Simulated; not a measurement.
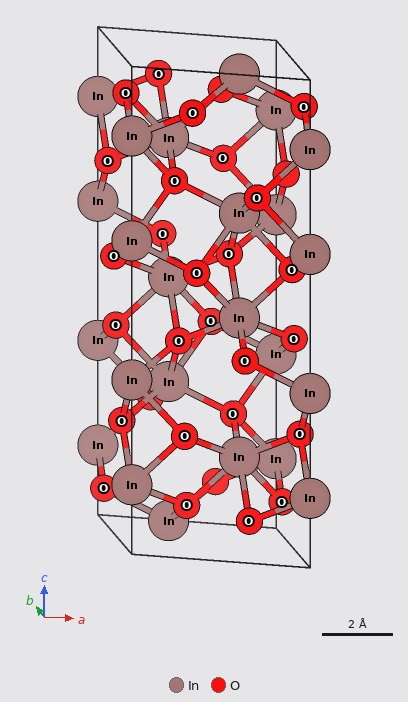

The input geometry (ball-and-stick view of the cell 3 times as large as that of the calculation, set on its symmetry axes, seen slightly off an axis). Near neighbours in the crystal (not all of them lie inside the picture): In has 6 O at 2.09 to 2.22 Å; O has 4 In at 2.09 to 2.22 Å.

## Single-point calculation, with input and output: In$_{2}$O$_{3}$

System: In$_{2}$O$_{3}$ (R-3c, 10 atoms in the cell).
Method: DFT PBEsol, scalar-relativistic, plane waves, PAW, no spin polarisation.

The structure derives from an entry of the Crystallography Open Database. Figures and captions count atoms from 1; the log counts them from 0 in places.

What the program printed:
```
Engine: dft, x86_64-unknown-linux-gnu
Pseudopotentials: kind: paw
Pseudopotential: In, paw, valence charge 13, recommended cutoff 420 eV (normal), In.paw
Pseudopotential: O, paw, valence charge 6, recommended cutoff 420 eV (normal), O.paw
Functional definition: PBEsol
  exchange = pbesol_x
  correlation = pbesol_c
Crystal: 10 atoms, lattice volume = 121.199 Å³
Basis set: ecut = 520 eV, 3287 PW (Γ), exchange–correlation on 90×90×90 points (8 copies of the dense FFT grid, shifted against one another)
Bands: 54, of which v1, the nominal top of the filled ones, is band 44 counted from 1 (43 counted from 0)
Symmetry: 12 space group operations
Space group: R-3c (ITA 167), of the structure as read, at distance tolerance 4.9e-5 Å
k-points: 32 of 216
Non-local potential: In, projectors of the file, l = 0: 2, l = 1: 2, l = 2: 2, l = 3: 2
Non-local potential: O, projectors of the file, l = 0: 2, l = 1: 2, l = 2: 1
PAW form: soft (Blöchl's): semilocal exchange-correlation on the pseudo side does not see the compensation charge
PAW frozen core: In, regenerated for the run's functional, and the local potential with it (the file was generated under x = pbe(κ = 0.804, μ = 0.2195149727645171), c = pbe(β = 0.06672455060314922))
PAW frozen core: O, regenerated for the run's functional, and the local potential with it (the file was generated under x = pbe(κ = 0.804, μ = 0.2195149727645171), c = pbe(β = 0.06672455060314922))
PAW one-centre angular grid: In, 590 points (default); XC on 64 Gauss nodes
PAW one-centre angular grid: O, 110 points (default); XC on 64 Gauss nodes
Initial density: superposition of atomic densities (neutral atoms: chi_scale 0, normalization atom), corrected by the library's trained network
Initial wavefunctions: pseudopotential atomic-orbital guess
Functional: x = pbesol(κ = 0.804, μ = 0.12345679012345678), c = pbesol(β = 0.046)
SCF iter   1: F=—  HF=-25467.522154 eV  |F-HF|=—  |Δ(HF+E_count)|=         —  Δρ=1.64e-2  dr2=2.64e-1  ethr=1.77e-3  ⟨swp⟩=6.4  Hψ=7490  notcnv=0  defer=15
preconditioner: auto → Resta (q_TF=auto, 2.587 Å⁻¹)  ε∞=4.7  [insulator: Δε(μ)=1.320 eV  Ē_g=16.496 eV  σ=0.050 eV  W_gap=1.00  n_scr=32 (ndim 8)  ℏωp=31.6 eV  f_vac=0.017  D(μ)=0.00/eV (n_scr^D=0)  ε∞_Penn≈4.7]
SCF iter   2: F=—  HF=-25467.449682 eV  |F-HF|=—  |Δ(HF+E_count)|=   7.25e-2  Δρ=3.09e-3  dr2=5.14e-3  ethr=3.00e-4  ⟨swp⟩=2.0  Hψ=2643  notcnv=0  defer=147
SCF iter   3: F=—  HF=-25467.448406 eV  |F-HF|=—  |Δ(HF+E_count)|=   1.28e-3  Δρ=1.30e-3  dr2=1.21e-3  ethr=5.84e-6  ⟨swp⟩=2.5  Hψ=2926  notcnv=0  defer=147
SCF iter   4: F=—  HF=-25467.448324 eV  |F-HF|=—  |Δ(HF+E_count)|=   8.16e-5  Δρ=6.03e-4  dr2=3.05e-4  ethr=1.37e-6  ⟨swp⟩=1.0  Hψ=1581  notcnv=0  defer=147
SCF iter   5: F=—  HF=-25467.448285 eV  |F-HF|=—  |Δ(HF+E_count)|=   3.95e-5  Δρ=1.29e-4  dr2=2.00e-5  ethr=3.47e-7  ⟨swp⟩=2.0  Hψ=2100  notcnv=0  defer=147
SCF iter   6: F=—  HF=-25467.448373 eV  |F-HF|=—  |Δ(HF+E_count)|=   8.83e-5  Δρ=1.72e-5  dr2=3.74e-7  ethr=2.28e-8  ⟨swp⟩=3.0  Hψ=3339  notcnv=0  defer=147
SCF iter   7: F=-25467.448373 eV  HF=-25467.448373 eV  |F-HF|=6.40e-10  |Δ(HF+E_count)|=   7.06e-8  Δρ=2.28e-6  dr2=6.90e-9  ethr=1.14e-10  ⟨swp⟩=14.8  Hψ=13173  notcnv=0
SCF 1 converged in 7 iterations: F = -25467.448373 eV  dr2 = 6.90e-9
  greatest PAW one-centre occupation: 0.991 electrons in one spin orbital (limit 2), on the In atom at site 2 (counted from 0), in its partial waves of l = 2
SCF converged after 7 iterations
Free energy (F): -25467.448373 eV
Harris-Foulkes:  -25467.448373 eV  (|F-HF|=6.40e-10)
Internal energy: -25467.448373 eV  (E = F + TS)
E sigma→0 (E₀):  -25467.448373 eV
Fermi energy:    10.204415 eV
--- Per-component energies (eV) ---
  E_band       = 81.608846
  E_kinetic    = 2039.917922
  E_local      = -5727.385869  (includes V_loc(G=0)·N_el)
  E_nonlocal   = 1783.014706
  E_hartree    = 2203.512081
  E_xc         = -1287.548442
  E_vxc        = -957.644564  (∫ρ·V_xc dr)
  E_paw        = -17275.921400  (= ΣΔE_a)
  E_vpaw       = -1463.325381  (= ΣTr[D̂ρ^β])
  E_aug_tail   = 0.004564  (compensation charges beyond the density's cutoff)
  E_ewald      = -7204.197272
  E_core_change = 1.155337  (= ΣΔE_core)
  E_smearing   = -0.000000  (= −TS)
  E_closure    = -0.000000  (closes the sum)
  Σ components = -25467.448373   (vs F -25467.448373, Δ=0.00e0)
--- Forces (eV/Å), atoms counted from 1 ---
  atom   1  In     0.00000000    -0.00000000     0.11749959
  atom   2  In     0.00000000     0.00000000    -0.11749959
  atom   3  In    -0.00000000     0.00000000    -0.11749959
  atom   4  In    -0.00000000    -0.00000000     0.11749959
  atom   5  O     -0.00417839     0.00000000     0.00000000
  atom   6  O      0.00208919    -0.00361859    -0.00000000
  atom   7  O      0.00208919     0.00361859     0.00000000
  atom   8  O      0.00417839    -0.00000000    -0.00000000
  atom   9  O     -0.00208919     0.00361859     0.00000000
  atom  10  O     -0.00208919    -0.00361859    -0.00000000
  max |Σ_I F_I| component: 1.36e-17 eV/Å
--- Stress (GPa, compression-positive) ---
       10.270198       0.000000      -0.000000
        0.000000      10.270198       0.000000
       -0.000000       0.000000       8.811955
  P = ⅓ Tr σ = 9.7841 GPa (97.841 kbar)
--- Band table (eV; the first three rows and the last of 32) ---
  k-point 0: bands = ["-8.4135", "-7.4063", "-7.4063", "-7.1663", "-7.1663", "-7.0736", "-2.8151", "-2.8151", "-2.6312", "-2.6312", "-2.6209", "-2.4830", "-2.4499", "-2.4499", "-2.3937", "-2.3937", "-2.3230", "-2.3230", "-2.1933", "-2.1850", "-2.1850", "-2.1697", "-1.8628", "-1.8628", "-1.0631", "-1.0631", "3.5715", "3.8992", "5.1712", "5.1712", "5.9222", "6.3432", "6.6384", "6.6384", "6.7646", "8.6528", "8.6528", "8.9088", "9.0399", "9.0399", "9.1846", "9.1846", "9.4678", "9.4678", "10.9358", "15.0684", "16.0497", "16.9543", "18.8946", "18.8946", "19.1375", "19.1802", "19.4636", "19.4636"]
  k-point 1: bands = ["-8.3277", "-7.3966", "-7.3899", "-7.2455", "-7.1850", "-7.1017", "-2.7969", "-2.7801", "-2.6551", "-2.6422", "-2.5997", "-2.5004", "-2.4340", "-2.4280", "-2.4180", "-2.4005", "-2.3385", "-2.3234", "-2.2135", "-2.1825", "-2.1811", "-2.0971", "-1.8909", "-1.8434", "-1.1993", "-1.1071", "3.6949", "3.8923", "4.8573", "5.5703", "5.7220", "6.4384", "6.8187", "7.0651", "7.2477", "7.8759", "8.5017", "8.5387", "8.9220", "8.9531", "9.2197", "9.2473", "9.2906", "9.4103", "11.8032", "15.4224", "15.8962", "16.6648", "17.9232", "18.3551", "19.2575", "19.3203", "20.0709", "20.0838"]
  k-point 2: bands = ["-8.0939", "-7.4706", "-7.3594", "-7.3412", "-7.2354", "-7.1732", "-2.7696", "-2.7205", "-2.6563", "-2.6321", "-2.5719", "-2.5251", "-2.4789", "-2.4548", "-2.4057", "-2.3938", "-2.3371", "-2.3119", "-2.2596", "-2.1855", "-2.1758", "-2.0152", "-1.8539", "-1.7917", "-1.4610", "-1.2622", "3.9390", "4.1807", "4.4212", "5.6403", "6.1568", "6.6702", "6.8119", "7.2680", "7.6694", "7.8190", "8.0892", "8.2051", "8.7795", "8.8180", "8.8208", "8.9171", "9.3206", "9.4698", "13.2521", "15.6296", "15.7353", "15.9591", "17.4257", "17.9910", "18.9895", "19.5826", "19.7992", "19.9475"]
  k-point 31: bands = ["-7.7905", "-7.7905", "-7.2892", "-7.2892", "-7.2892", "-7.2892", "-2.6876", "-2.6876", "-2.6757", "-2.6757", "-2.6757", "-2.6757", "-2.4741", "-2.4741", "-2.4741", "-2.4741", "-2.2044", "-2.2044", "-2.2044", "-2.2044", "-2.0667", "-2.0667", "-1.5709", "-1.5709", "-1.5709", "-1.5709", "4.2095", "4.2095", "5.7181", "5.7181", "6.3785", "6.3785", "6.3785", "6.3785", "7.3008", "7.3008", "8.2882", "8.2882", "8.2882", "8.2882", "9.2765", "9.2765", "9.2765", "9.2765", "14.0768", "14.0768", "17.0138", "17.0138", "17.8613", "17.8613", "19.3721", "19.3721", "19.3721", "19.3721"]
```

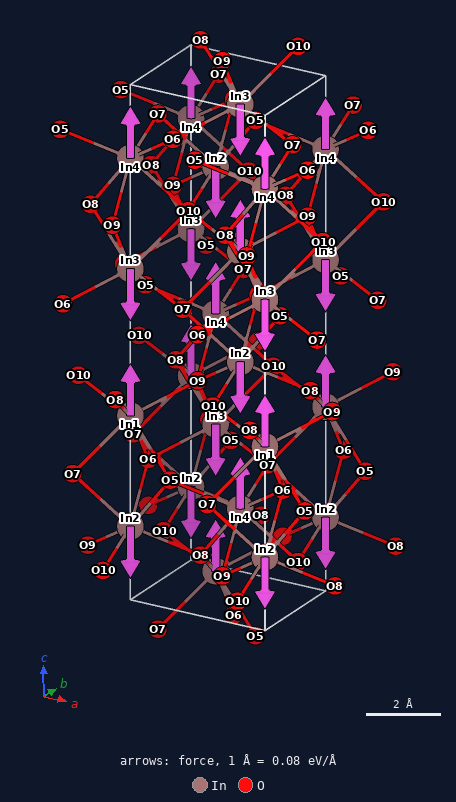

Forces on the atoms as pink arrows (ball-and-stick view of the cell 3 times as large as that of the calculation, set on its symmetry axes, seen slightly off an axis; bonded neighbours outside the cell are drawn too; atoms are numbered from 1 in the order of the input); the smallest are left out. The largest act on all 4 In atoms (0.12 eV/Å). The geometry is not a stationary point of this energy.

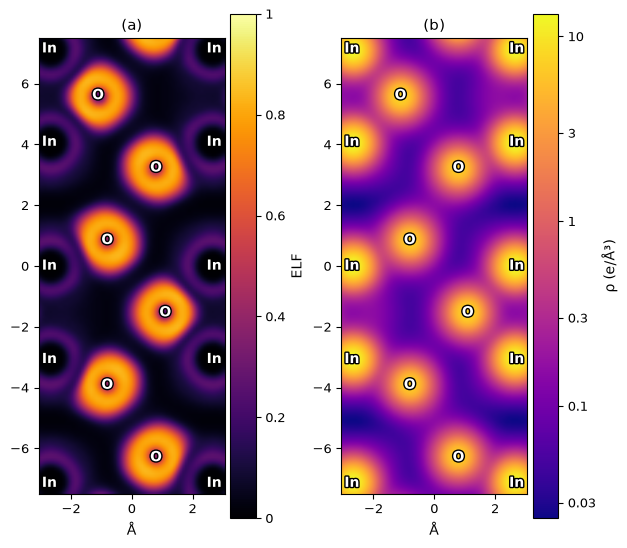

(a) electron localisation function; (b) valence pseudo-density on the (100) plane of the conventional cell. The section cuts through In and O sites. In–O (2.09 Å): ρ at the midpoint is about 0.6 e/Å³; the ELF is about 0.15 at the midpoint. In–O (2.22 Å): ρ is about 0.46 e/Å³ halfway; the ELF is about 0.15 at the midpoint. Away from the nuclei the density in this plane falls to 0.02 e/Å³ at its lowest. The fields are those of the smooth PAW valence density.

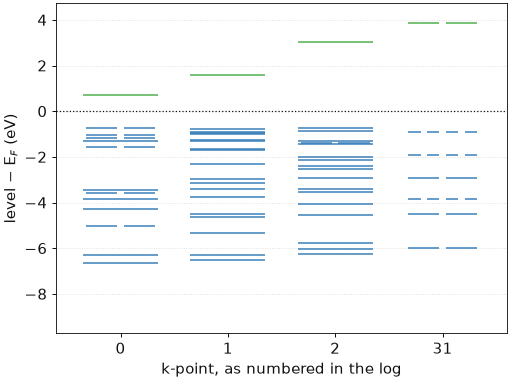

Kohn–Sham levels near the Fermi level (dotted) at the few k-points that the log prints; levels within 0.02 eV of each other stand side by side. Among these points the highest filled and lowest empty levels are 1.47 eV apart, which is the gap on the mesh.

The run was set up as follows.

Input:
```yaml
crystal:
  lattice:
    - [2.71005, 1.564648097, 4.7638]
    - [-2.71005, 1.564648097, 4.7638]
    - [0.0, -3.1292961941, 4.7638]
  atoms:
    - { symbol: In, position: [0.3574536553, 0.3574536553, 0.3574536553] }
    - { symbol: In, position: [0.1425463447, 0.1425463447, 0.1425463447] }
    - { symbol: In, position: [0.6425463447, 0.6425463447, 0.6425463447] }
    - { symbol: In, position: [0.8574536553, 0.8574536553, 0.8574536553] }
    - { symbol: O, position: [0.5458387896, 0.9541612104, 0.25] }
    - { symbol: O, position: [0.25, 0.5458387896, 0.9541612104] }
    - { symbol: O, position: [0.9541612104, 0.25, 0.5458387896] }
    - { symbol: O, position: [0.4541612104, 0.0458387896, 0.75] }
    - { symbol: O, position: [0.75, 0.4541612104, 0.0458387896] }
    - { symbol: O, position: [0.0458387896, 0.75, 0.4541612104] }
basis:
  ecutwfc: 520.0
kpoints:
  mp_grid: { grid: [6, 6, 6] }
hamiltonian:
  xc: pbesol
scf:
  occupations: { method: gaussian, width: 0.05 }
output:
  forces: true
  stress: true
  eigenvalues: true
  write_density: true
  write_potential: true
  elf: true
  volumetric_format: npy
```

Command:
```bash
dft run input.yaml --threads 2 --pin off --max-ram 4096MiB --backend cpu --events-out ev --progress --plain --runs-dir out
```

Results in brief:

- outcome: converged
- space group (tolerance 0.01 Å): R-3c (167)
- electrons treated: 88
- free energy: −25467.4484 eV
- Fermi energy: 10.204 eV
- gap on the k-point mesh: 1.47 eV
- pressure: 9.78 GPa
- largest force (length of the vector): 0.117 eV/Å
- hardware: 2 threads of Intel Xeon @ 2.90GHz (Ice Lake), 16 GiB of memory available, shared host
- wall time: 6.9 s (CPU time 14 s)
- peak memory: 0.64 GiB

Notes:

The cell is under a pressure of 9.8 GPa at this level, so it is not at its equilibrium volume.
